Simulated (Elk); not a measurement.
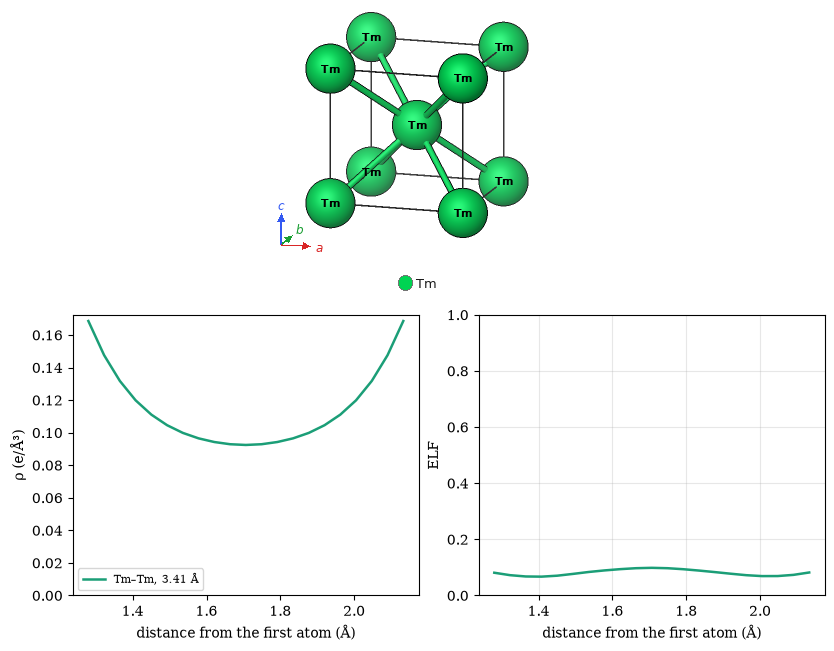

Tm. Total electron density and electron localisation function along straight lines between neighbouring atoms. The curves leave out the atomic cores. The structure is drawn too.

Space group Im-3m; a structure from a database of computed crystals, not necessarily the ambient phase; the SCF solution may not be the lowest one; no Hubbard U on the f states and no spin–orbit coupling; spin-polarised.

Method: Elk 11.2.3 (patched build), Kohn-Sham DFT of a periodic cell, PBE, APW+lo converged.

### What can be read from the curves?

Tm–Tm (3.41 Å): ρ is about 0.09 e/Å³ halfway; the ELF is about 0.10 at the midpoint: no shared electron pair shows on this line.

The PBE single point behind this took 76 s on 4 threads of Arm Neoverse V1. The command was `OMP_NUM_THREADS=4 elk`. The host was shared with other jobs, which can slow a run.
